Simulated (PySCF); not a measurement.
# revPBE/cc-pVDZ run of C2H6S (dimethyl sulfide)

What is the vertical singlet–triplet gap of C2H6S (dimethyl sulfide) at revPBE/cc-pVDZ? Input form: a Python script.

Program for the calculation: PySCF 2.14.0.

4 further runs of the same task are left out: 4 set aside as unsound or not needed.

**Experimental background.**

From NIST CCCBDB, for the gas: dipole moment 1.5 D.

How close the calculation comes is told below.

### 1 The molecule

C2H6S: 9 atoms, total charge 0, spin state singlet. SMILES: `CSC`. The shape is that of a PBE0-D4/def2-TZVP optimisation.

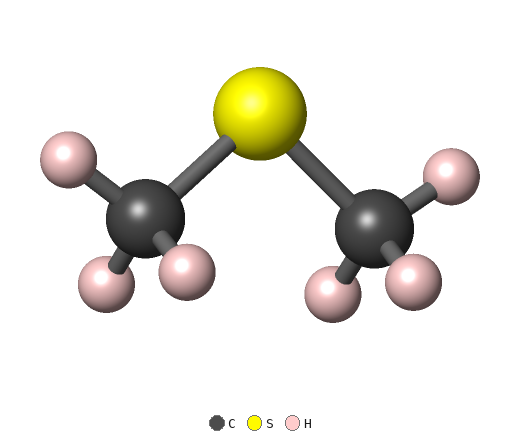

Viewed from a chosen angle; carbon dark grey, sulfur yellow, hydrogen pink.

### 2 A single-point energy at revPBE/cc-pVDZ

File input.py:

```python
from pyscf import gto, dft

mol = gto.M(
    atom='''
C       -0.474900       1.046900      -0.732500
S        0.826500      -0.185400      -0.836000
C        0.522600      -1.063400       0.700100
H       -1.461300       0.579200      -0.706700
H       -0.404700       1.666000      -1.627400
H       -0.347400       1.684100       0.145100
H       -0.474300      -1.508800       0.710500
H        1.262800      -1.861300       0.767400
H        0.639300      -0.403800       1.562500
''',
    max_memory=1860,
    verbose=3,
    charge=0,
    spin=0,
    basis='cc-pvdz',
)

mf = dft.RKS(mol)
mf.xc = 'revpbe'
mf.grids.level = 5
mf.conv_tol = 1e-10
mf.kernel()
if not mf.converged:
    mf = mf.newton().run(mf.mo_coeff, mf.mo_occ)

energy = mf.e_tot
print('E = %.10f Eh' % energy)
```

Run with:

```bash
$ OMP_NUM_THREADS=1 python input.py
```

What it wrote:

```text
converged SCF energy = -477.912776410133
E = -477.9127764101 Eh
```

Wall time 14 s (1 thread of Arm Neoverse V1, shared host); peak memory 0.38 GiB.

### 3 The triplet at the same level

File calc.py:

```python
from pyscf import gto, dft

mol = gto.Mole()
mol.atom = '''
C   -0.474900   1.046900  -0.732500
S    0.826500  -0.185400  -0.836000
C    0.522600  -1.063400   0.700100
H   -1.461300   0.579200  -0.706700
H   -0.404700   1.666000  -1.627400
H   -0.347400   1.684100   0.145100
H   -0.474300  -1.508800   0.710500
H    1.262800  -1.861300   0.767400
H    0.639300  -0.403800   1.562500
'''
mol.verbose = 3
mol.max_memory = 1860
mol.spin = 2
mol.basis = 'cc-pvdz'
mol.build()

ks = dft.UKS(mol)
ks.xc = 'revpbe'
ks.conv_tol = 1e-10
ks.grids.level = 5
ks.kernel()
if not ks.converged:
    ks = ks.newton().run(ks.mo_coeff, ks.mo_occ)

e_final = ks.e_tot
print('E(%s) = %.9f' % ('REVPBE', e_final))
```

Run with:

```bash
$ OMP_NUM_THREADS=1 python calc.py
```

What it wrote:

```text
WARN: HOMO -0.0385809454046306 >= LUMO -0.254152306644877

WARN: HOMO 0.0401004267361493 >= LUMO -0.161640576315238

WARN: HOMO -0.00148217961677721 >= LUMO -0.186504322914216

WARN: HOMO -0.00490085243222094 >= LUMO -0.187909155972402

WARN: HOMO -0.00296940251743116 >= LUMO -0.184643958392037

WARN: HOMO -0.00376197840655568 >= LUMO -0.185615062167516

WARN: HOMO -0.00360816795370411 >= LUMO -0.185341274021467

WARN: HOMO -0.00362977054018776 >= LUMO -0.185352927761912

WARN: HOMO -0.00363094548990706 >= LUMO -0.185352604724089

WARN: HOMO -0.00363153969540475 >= LUMO -0.185351658104717

WARN: HOMO -0.00363138591344914 >= LUMO -0.185351742405367

WARN: HOMO -0.00363147887753845 >= LUMO -0.185351820887024

converged SCF energy = -477.72007507201  <S^2> = 2.0021735  2S+1 = 3.0014486
E(REVPBE) = -477.720075072
```

Run time: 27 s. Hardware: 1 thread of Arm Neoverse V1, shared host; peak memory 0.4 GiB.

### 4 What came out

Level: revPBE/cc-pVDZ.

```
                                        quantity          value
                           singlet: total energy  -477.91278 Eh
                          singlet: dipole moment         1.47 D
                            singlet: HOMO energy       -4.82 eV
                            singlet: LUMO energy        0.62 eV
                          singlet: HOMO–LUMO gap        5.44 eV
                           triplet: total energy  -477.72008 Eh
                          triplet: dipole moment         1.00 D
     triplet: HOMO energy (highest over α and β)       -0.10 eV
                                   triplet: ⟨S²⟩          2.002
vertical energy of the triplet above the singlet       5.244 eV
```

**Reading.** At this shape the triplet lies 5.24 eV (506 kJ/mol) above the singlet. At revPBE/cc-pVDZ: The measured dipole moment is 1.50 D (NIST CCCBDB); the computed value is 0.03 D (2.1 %) too low. Mulliken charges (triplet) run from -0.10 on C1 to +0.03 on H4; they depend strongly on the basis.
